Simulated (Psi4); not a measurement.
# A workflow on SF2 (sulfur difluoride)

Wanted: a geometry optimisation (wB97X-D/def2-SVP), then vibrational wavenumbers of SF2 (sulfur difluoride). Input form: a Python script.

Program for the calculation: Psi4 1.11.

**What was measured.**

From NIST CCCBDB, for the gas: dipole moment 1.05 D.

The runs below are set against these values where they give the same quantity.

**1. The system as given**

SF2 has 3 atoms, charge 0, and is taken as a singlet. As SMILES, `FSF`. Geometry: relaxed at PBE0-D4/def2-TZVP. The run starts from this shape.

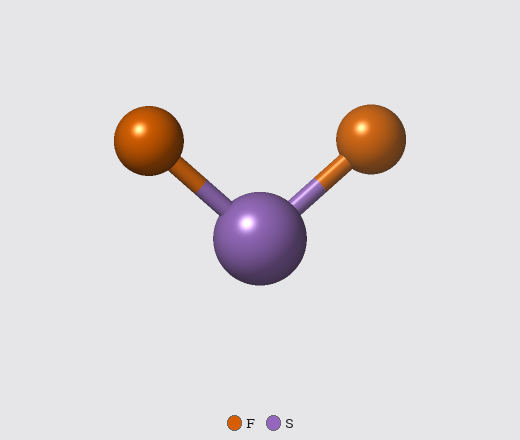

Viewed from a chosen angle; fluorine orange, sulfur purple.

**2. A geometry optimisation at wB97X-D/def2-SVP (density fitting) (run 1)**

f2s.xyz reads:

```xyz
3
F2S
F      0.440140     1.116450     0.365400
S     -0.601990     0.126530    -0.315250
F      0.161840    -1.242970    -0.050150
```

run.py reads:

```python
import psi4

psi4.set_memory(1600000000)
psi4.set_num_threads(1)
psi4.core.set_output_file('f2s.out', False)

with open('f2s.xyz') as f:
    atoms = ''.join(f.readlines()[2:])
mol = psi4.geometry('0 1\n' + atoms + '')

options = {'reference': 'rks', 'geom_maxiter': 60}
psi4.set_options(options)

e_tot = psi4.optimize('wb97x-d/def2-SVP', molecule=mol)
print(f'total energy {e_tot:.8f} hartree = {e_tot * 27.211386:.5f} eV')
print(mol.to_string(dtype='xyz', units='Angstrom'))
```

Run with:

```sh
$ python run.py
```

f2s.out:

```text
gradient() will perform analytic gradient computation.

   => Loading Basis Set <=

    Name: DEF2-SVP
    Role: ORBITAL
    Keyword: BASIS

   => WB97X-D: Empirical Dispersion <=

    Chai and Head-Gordon Dispersion Correction

        s6 =       1.000000

         ---------------------------------------------------------
                                   SCF
                              RKS Reference
                        1 Threads,   1525 MiB Core
         ---------------------------------------------------------

  ==> Geometry <==

    Molecular point group: cs
    Full point group: Cs

    Geometry (in Angstrom), charge = 0, multiplicity = 1:

       Center              X                  Y                   Z               Mass
    ------------   -----------------  -----------------  -----------------  -----------------
         F            0.687493677557     1.098210592864     0.000000000000    18.998403162730
         S           -0.553444899360     0.103558686858     0.000000000000    31.972071174400
         F            0.243888795058    -1.272487645446     0.000000000000    18.998403162730

  Running in cs symmetry.

  Rotational constants: A =      0.90318  B =      0.30508  C =      0.22805 [cm^-1]
  Rotational constants: A =  27076.60465  B =   9146.00370  C =   6836.68951 [MHz]
  Nuclear repulsion =  113.601141047721853

  Charge       = 0
  Multiplicity = 1
  Electrons    = 34
  Nalpha       = 17
  Nbeta        = 17

  ==> Algorithm <==

  SCF Algorithm Type is DF.
  DIIS enabled.
  MOM disabled.
  Fractional occupation disabled.
  Guess Type is SAD.
  Energy threshold   = 1.00e-08
  Density threshold  = 1.00e-08
  Integral threshold = 1.00e-12

  ==> Primary Basis <==

  Basis Set: DEF2-SVP
    Blend: DEF2-SVP
    Number of shells: 20
    Number of basis functions: 46
    Number of Cartesian functions: 49
    Spherical Harmonics?: true
    Max angular momentum: 2

  ==> DFT Potential <==

   => LibXC <=

    Version 7.1.2

   => Composite Functional: WB97X-D <=

    wB97X-D Hyb-GGA Exchange-Correlation Functional

    Deriv               =              1
    GGA                 =           TRUE
    Meta                =          FALSE

    Exchange Hybrid     =           TRUE
    MP2 Hybrid          =          FALSE

   => Exchange-Correlation Functionals <=

    1.0000   wB97X-D range-separated functional

   => Exact (HF) Exchange <=

    0.7780            HF,LR [omega = 0.2000]
    0.2220               HF

   => LibXC Density Thresholds  <==

    XC_HYB_GGA_XC_WB97X_D:  1.00E-14

   => Molecular Quadrature <=

    Radial Scheme          =       TREUTLER
    Pruning Scheme         =           NONE
    Nuclear Scheme         =       TREUTLER

    Blocking Scheme        =         OCTREE
    BS radius alpha        =              1
    Pruning alpha          =              1
    Radial Points          =             75
    Spherical Points       =            302
    Total Points           =          64215
    Total Blocks           =            545
    Max Points             =            255
    Max Functions          =             45
    Weights Tolerance      =       1.00E-15

   => Loading Basis Set <=

    Name: (DEF2-SVP AUX)
    Role: JKFIT
    Keyword: DF_BASIS_SCF

  ==> Integral Setup <==

  DFHelper Memory: AOs need 0.014 GiB; user supplied 1.043 GiB.
  SCF_SUBTYPE=INCORE selected. In-core MEM_DF algorithm will be used.
  Using in-core AOs.

  ==> MemDFJK: Density-Fitted J/K Matrices <==

    J tasked:                   Yes
    K tasked:                   Yes
    wK tasked:                  Yes
    Omega:                2.000E-01
    Memory [MiB]:              1068
    Algorithm:                 Core
    Schwarz Cutoff:           1E-12
    Mask sparsity (%):       0.2836
    Fitting Condition:        1E-10

   => Auxiliary Basis Set <=

  Basis Set: (DEF2-SVP AUX)
    Blend: DEF2-UNIVERSAL-JKFIT
    Number of shells: 88
    Number of basis functions: 282
    Number of Cartesian functions: 341
    Spherical Harmonics?: true
    Max angular momentum: 4

  Cached 100.0% of DFT collocation blocks in 0.074 [GiB].

  Minimum eigenvalue in the overlap matrix is 3.4151962251E-02.
  Reciprocal condition number of the overlap matrix is 1.1092781917E-02.
    Using symmetric orthogonalization.

  ==> Pre-Iterations <==

  SCF Guess: Superposition of Atomic Densities via on-the-fly atomic UHF (no occupation information).

   -------------------------
    Irrep   Nso     Nmo
   -------------------------
     A'        33      33
     A"        13      13
   -------------------------
    Total      46      46
   -------------------------

  ==> Iterations <==

                           Total Energy        Delta E     RMS |[F,P]|

[... 1 line left out ...]
   @DF-RKS iter   1:  -597.41189165857531   -1.99351e-01   1.04434e-02 ADIIS/DIIS
[... 1 line left out ...]
   @DF-RKS iter   3:  -597.45981766012699   -4.39484e-02   1.35322e-03 ADIIS/DIIS
[... 1 line left out ...]
   @DF-RKS iter   5:  -597.46059277779045   -1.21435e-05   3.09462e-05 DIIS
[... 1 line left out ...]
   @DF-RKS iter   7:  -597.46059335421580   -1.60113e-08   6.46360e-07 DIIS
[... 1 line left out ...]
   @DF-RKS iter   9:  -597.46059335486109   -3.16049e-11   3.95012e-08 DIIS
[... 1 line left out ...]
   @DF-RKS iter  11:  -597.46059335486416   -7.95808e-13   3.24800e-09 DIIS
[... 27 lines left out ...]
    Final Occupation by Irrep:
[... 9 lines left out ...]
    Nuclear Repulsion Energy =            113.6011410477218533
[... 1 line left out ...]
    Two-Electron Energy =                 376.1349712707488493
[... 1 line left out ...]
    Empirical Dispersion Energy =          -0.0001118424049992
[... 1 line left out ...]
    Total Energy =                       -597.4605933548641588
[... 15 lines left out ...]
 Dipole Y            :         -0.0680857            0.1671378            0.0990521
[... 73 lines left out ...]
    Weights Tolerance      =       1.00E-15
[... 41 lines left out ...]
	Measures of convergence in internal coordinates in au.
[... 6 lines left out ...]
	  Convergence Criteria     1.00e-06 *    3.00e-04 *             o    1.20e-03 *             o~
[... 121 lines left out ...]
                           Total Energy        Delta E     RMS |[F,P]|
[... 2 lines left out ...]
   @DF-RKS iter   1:  -597.46112879896725   -1.80191e-02   2.23589e-04 ADIIS/DIIS
[... 1 line left out ...]
   @DF-RKS iter   3:  -597.46115990845192   -3.75279e-06   2.19073e-05 DIIS
[... 1 line left out ...]
   @DF-RKS iter   5:  -597.46116033255419   -1.22533e-07   2.02859e-06 DIIS
[... 1 line left out ...]
   @DF-RKS iter   7:  -597.46116033678436   -2.91493e-10   5.65520e-08 DIIS
[... 1 line left out ...]
   @DF-RKS iter   9:  -597.46116033678845   -3.41061e-13   7.30399e-09 DIIS
[... 7 lines left out ...]
    Final Occupation by Irrep:
[... 9 lines left out ...]
    Nuclear Repulsion Energy =            112.4088189779229481
[... 1 line left out ...]
    Two-Electron Energy =                 374.9664735574552878
[... 1 line left out ...]
    Empirical Dispersion Energy =          -0.0001213926933087
[... 1 line left out ...]
    Total Energy =                       -597.4611603367885664
[... 15 lines left out ...]
 Dipole Y            :         -0.0645991            0.1670666            0.1024675
[... 41 lines left out ...]
    Weights Tolerance      =       1.00E-15
[... 41 lines left out ...]
	Measures of convergence in internal coordinates in au.
[... 6 lines left out ...]
	  Convergence Criteria     1.00e-06 *    3.00e-04 *             o    1.20e-03 *             o
[... 83 lines left out ...]
                           Total Energy        Delta E     RMS |[F,P]|
[... 2 lines left out ...]
   @DF-RKS iter   1:  -597.46119526269786   -6.80027e-03   1.01303e-04 ADIIS/DIIS
[... 1 line left out ...]
   @DF-RKS iter   3:  -597.46120229935411   -1.93969e-06   2.26431e-05 DIIS
[... 1 line left out ...]
   @DF-RKS iter   5:  -597.46120256194138   -2.31549e-08   7.46488e-07 DIIS
[... 1 line left out ...]
   @DF-RKS iter   7:  -597.46120256260758   -3.95630e-11   2.66561e-08 DIIS
[... 1 line left out ...]
  Energy and wave function converged.
[... 1 line left out ...]
  ==> Post-Iterations <==

   Electrons on quadrature grid:
      Ntotal   =   33.9999696746 ; deviation = -3.033e-05

    Orbital Energies [Eh]
    ---------------------

    Doubly Occupied:

       1Ap   -89.149570     2Ap   -24.852339     3Ap   -24.852259
       4Ap    -8.191447     5Ap    -6.149685     6Ap    -6.144872
       1App   -6.129709     7Ap    -1.344326     8Ap    -1.301601
       9Ap    -0.830836    10Ap    -0.647458    11Ap    -0.608257
       2App   -0.590927     3App   -0.542545    12Ap    -0.527925
      13Ap    -0.511337     4App   -0.337590

    Virtual:

      14Ap     0.015449    15Ap     0.055689    16Ap     0.380014
      17Ap     0.635874     5App    0.662992    18Ap     0.672926
       6App    0.677021    19Ap     0.720410     7App    0.762255
[... 6 lines of this table left out ...]
      32Ap     3.417920    33Ap     3.578382

    Final Occupation by Irrep:
             Ap   App
    DOCC [    13,    4 ]
    NA   [    13,    4 ]
    NB   [    13,    4 ]

  @DF-RKS Final Energy:  -597.46120256260838

   => Energetics <=

    Nuclear Repulsion Energy =            112.0388069911384861
    One-Electron Energy =               -1050.4928264146710717
    Two-Electron Energy =                 374.6112987888445787
    DFT Exchange-Correlation Energy =     -33.6183598572951396
    Empirical Dispersion Energy =          -0.0001220706252726
    VV10 Nonlocal Energy =                  0.0000000000000000
    Total Energy =                       -597.4612025626083778

Computation Completed

Properties will be evaluated at   0.000000,   0.000000,   0.000000 [a0]

Properties computed using the SCF density matrix

 Multipole Moments:

 ------------------------------------------------------------------------------------
     Multipole            Electronic (a.u.)      Nuclear  (a.u.)        Total (a.u.)
 ------------------------------------------------------------------------------------

 L = 1.  Multiply by 2.5417464519 to convert [e a0] to [Debye]
 Dipole X            :          0.3344788           -0.8998429           -0.5653640
 Dipole Y            :         -0.0625878            0.1683777            0.1057899
 Dipole Z            :          0.0000000            0.0000000            0.0000000
 Magnitude           :                                                    0.5751765

 ------------------------------------------------------------------------------------

	total time  =          1 seconds =       0.02 minutes

         ------------------------------------------------------------
                                   SCF GRAD
         ------------------------------------------------------------

  ==> Geometry <==

    Molecular point group: cs
    Full point group: Cs

    Geometry (in Angstrom), charge = 0, multiplicity = 1:

       Center              X                  Y                   Z               Mass
    ------------   -----------------  -----------------  -----------------  -----------------
         F            0.694842250891     1.118410791671     0.000000000000    18.998403162730
         S           -0.557543199400     0.104326934687     0.000000000000    31.972071174400
         F            0.243437177191    -1.293980714713     0.000000000000    18.998403162730

  Nuclear repulsion =  112.038806991138486

   => Molecular Quadrature <=

    Radial Scheme          =       TREUTLER
    Pruning Scheme         =           NONE
    Nuclear Scheme         =       TREUTLER

    Blocking Scheme        =         OCTREE
    BS radius alpha        =              1
    Pruning alpha          =              1
    Radial Points          =             75
    Spherical Points       =            302
    Total Points           =          64209
    Total Blocks           =            544
    Max Points             =            256
    Max Functions          =             45
    Weights Tolerance      =       1.00E-15

  -Total Gradient:
     Atom            X                  Y                   Z
    ------   -----------------  -----------------  -----------------
       1        0.000177475297    -0.000180462126     0.000000000000
       2        0.000354561986    -0.000066574678     0.000000000000
       3        0.000230570093     0.000104340821     0.000000000000

	total time  =          1 seconds =       0.02 minutes

    			-----------------------------------------

    			 OPTKING 3.0: for geometry optimizations

    			        with contributions from

    			-----------------------------------------

	                            ===> Fragment 1 <==

	 Z (Atomic Numbers)          Masses                          Geom
	       9.000000            18.998403          1.31306155  2.11349009  0.00000000
	      16.000000            31.972071         -1.05360395  0.19714933  0.00000000
	       9.000000            18.998403          0.46002959 -2.44526916  0.00000000

	 - Coordinate -           - BOHR/RAD -       - ANG/DEG -
	 R(1,2)           =         3.045237           1.611470
	 R(2,3)           =         3.045236           1.611469
	 B(1,2,3)         =         1.731242          99.192849

	        --- Internal Coordinate Step in ANG or DEG, aJ/ANG or AJ/DEG ---
	-------------------------------------------------------------------------------
	           Coordinate      Previous         Force          Change          New
	           ----------      --------        ------          ------        ------
	               R(1,2)       1.61147        0.00118        0.00019       1.61166
	               R(2,3)       1.61147        0.00118        0.00019       1.61166
	             B(1,2,3)      99.19285        0.00001        0.03167      99.22452
	-------------------------------------------------------------------------------

	                                 ==> Convergence Check <==

	Measures of convergence in internal coordinates in au.

	Criteria marked as inactive (o), active & met (*), and active & unmet ( ).

	----------------------------------------------------------------------------------------------
	   Step    Total Energy     Delta E     Max Force     RMS Force      Max Disp      RMS Disp
	----------------------------------------------------------------------------------------------
	  Convergence Criteria     1.00e-06 *    3.00e-04 *             o    1.20e-03 *             o
	----------------------------------------------------------------------------------------------
	     3    -597.46120256   -4.22e-05      1.67e-04 *    1.52e-04 o    5.53e-04 *    4.35e-04 o  ~
	----------------------------------------------------------------------------------------------

Next Geometry in Ang
	Fragment 1 (Ang)

	    F   0.6948516055   1.1188509556   0.0000000000
	    S  -0.5574021929   0.1043006603   0.0000000000
	    F   0.2432868161  -1.2943946043   0.0000000000

    Final optimized geometry and variables:
    Molecular point group: cs
    Full point group: Cs

    Geometry (in Angstrom), charge = 0, multiplicity = 1:

    F            0.694842250891     1.118410791671     0.000000000000
    S           -0.557543199400     0.104326934687     0.000000000000
    F            0.243437177191    -1.293980714713     0.000000000000

[set-up sections that repeat, and orbital energies of the middle runs, are left out above]
```

On the terminal:

```text
Some dependencies such as QCElemental have not yet finished migration to pydantic v2. If issues are encountered please downgrade pydantic or upgrade QCElemental as appropriate
Optimizer: Optimization complete!
total energy -597.46120256 hartree = -16257.74740 eV
3
0 1 F2S
F                     0.694842250891     1.118410791671     0.000000000000
S                    -0.557543199400     0.104326934687     0.000000000000
F                     0.243437177191    -1.293980714713     0.000000000000
```

It took 13 s on 1 thread of Intel Xeon Platinum 8259CL at 2.50GHz (Skylake/Cascade Lake), shared host; peak memory 0.32 GiB.

The path in brief:

```
step  energy from the first frame kept (eV)  largest force (eV/Å)
   0                                 0.0000                0.9124
   1                                -0.0154                0.3274
   2                                -0.0166                0.0185
```

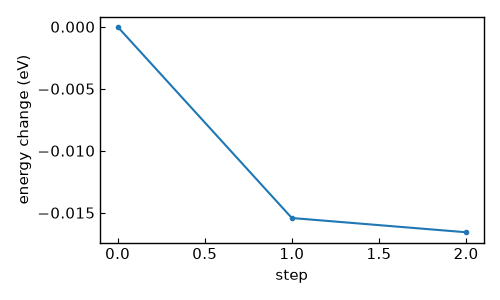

Energy along the run.

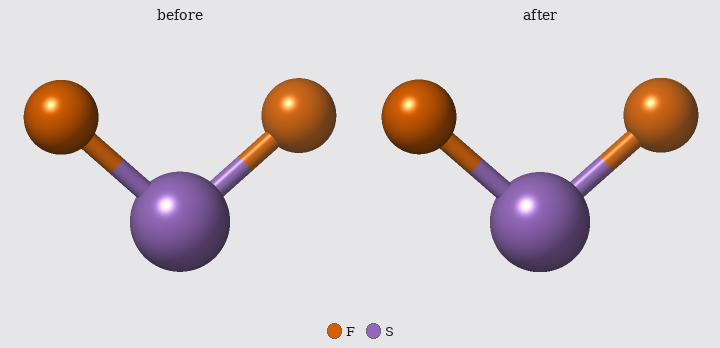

Before and after, at one scale.

After the run. Bond lengths: F1–S2 1.611 Å, S2–F3 1.611 Å. Angles: F1–S2–F3 99.2°.

**3. Vibrational wavenumbers at wB97X-D/def2-SVP (density fitting) (run 2)**

run.py reads:

```python
import psi4

psi4.set_memory(1600000000)
psi4.set_num_threads(1)
psi4.set_output_file('psi4.out', False)

m = psi4.geometry("""
0 1
F      0.445642     1.136554     0.370654
S     -0.605621     0.127295    -0.317151
F      0.162449    -1.264361    -0.052204
""")

psi4.set_options(dict(basis='def2-SVP', t=900.0, rotational_symmetry_number=2))

result, w = psi4.frequencies('wb97x-d', return_wfn=True)
print(f'wb97x-d energy: {result:.10f} Eh')
print('wavenumbers / cm^-1:', w.frequencies().np.round(1))
```

Run with:

```sh
$ python run.py
```

psi4.out, cut to the lines that bear on the results:

```text
[...]
  Running in cs symmetry.
[...]
  Nuclear repulsion =  112.038815372523374
[...]
  Multiplicity = 1
[...]
  Nalpha       = 17
  Nbeta        = 17
[...]
    Number of basis functions: 46
[...]
   @DF-RKS iter   1:  -597.41120651103074   -2.60965e-01   1.05603e-02 ADIIS/DIIS
[...]
  Running in c1 symmetry.
[...]
   @DF-RKS iter  10:  -597.46120256234099   -1.70530e-12   7.21288e-09 DIIS
[...]
    Orbital Energies [Eh]
    ---------------------
    Doubly Occupied:
       1A    -89.149570     2A    -24.852339     3A    -24.852259
       4A     -8.191447     5A     -6.149685     6A     -6.144872
       7A     -6.129709     8A     -1.344326     9A     -1.301601
      10A     -0.830836    11A     -0.647458    12A     -0.608257
      13A     -0.590927    14A     -0.542545    15A     -0.527925
      16A     -0.511337    17A     -0.337590
[...]
  @DF-RKS Final Energy:  -597.46120256234099
   => Energetics <=
    Nuclear Repulsion Energy =            112.0388089457427441
    One-Electron Energy =               -1050.4928298910174362
    Two-Electron Energy =                 374.6113003193180475
    DFT Exchange-Correlation Energy =     -33.6183598657187943
    Empirical Dispersion Energy =          -0.0001220706655112
    VV10 Nonlocal Energy =                  0.0000000000000000
    Total Energy =                       -597.4612025623409863
[...]
  -Total Gradient:
     Atom            X                  Y                   Z
    ------   -----------------  -----------------  -----------------
       1        0.000177198023    -0.000180668653     0.000000132864
       2        0.000354706964    -0.000066124824     0.000000181680
       3        0.000230702372     0.000104090983     0.000000076215
[...]
  ==> Harmonic Vibrational Analysis <==
[...]
  Freq [cm^-1]                 343.2048            845.9983            861.6175
[...]
  IR activ [km/mol]             7.5672             128.5065            67.7538
[...]
  Total E_0, Enthalpy at 0 [K]                                                         -597.45653046 [Eh]
[...]
  Total H, Enthalpy at  900.00 [K]                                                     -597.44032179 [Eh]
[...]
  Total G, Gibbs energy at  900.00 [K]                                                 -597.54809264 [Eh]
[...]
```

Standard output:

```text
Warning: used thermodynamics relations inappropriate for low-frequency modes: ['343.2048']
wb97x-d energy: -597.4612025692 Eh
wavenumbers / cm^-1: [343.2 846.  861.6]
```

Run time: 50 s. Hardware: 1 thread of Intel Xeon Platinum 8259CL at 2.50GHz (Skylake/Cascade Lake), shared host; peak memory 0.31 GiB.

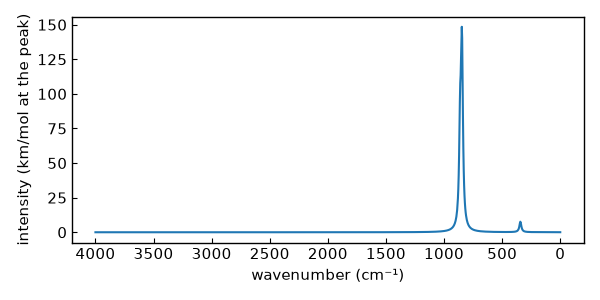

Harmonic infrared spectrum, unscaled, lines broadened by 10 cm⁻¹.

**4. Outcome**

| quantity | value |
| --- | --- |
| run 1, wB97X-D/def2-SVP: total energy at the end | -597.46120 Eh |
| run 1, wB97X-D/def2-SVP: dipole moment | 1.46 D |
| run 1, wB97X-D/def2-SVP: HOMO energy | -9.19 eV |
| run 1, wB97X-D/def2-SVP: LUMO energy | 0.42 eV |
| run 1, wB97X-D/def2-SVP: HOMO–LUMO gap | 9.61 eV |
| run 1, wB97X-D/def2-SVP: dispersion energy | -0.32 kJ/mol |
| run 2, wB97X-D/def2-SVP: lowest harmonic wavenumber | 343 cm⁻¹ |
| run 2, wB97X-D/def2-SVP: highest harmonic wavenumber | 862 cm⁻¹ |
| run 2, wB97X-D/def2-SVP: zero-point energy | 12.3 kJ/mol |
| run 2, wB97X-D/def2-SVP: ideal-gas entropy at 900 K (symmetry number 2 as used) | 75.1 cal/(mol K) |

**Reading.** The optimisation (run 1, wB97X-D/def2-SVP) took 3 steps and changed the energy by -0.017 eV. All 3 modes (run 2, wB97X-D/def2-SVP) are real, so the shape is a minimum at this level. The measured dipole moment is 1.05 D (NIST CCCBDB); the computed value is 0.41 D (39 %) too high.
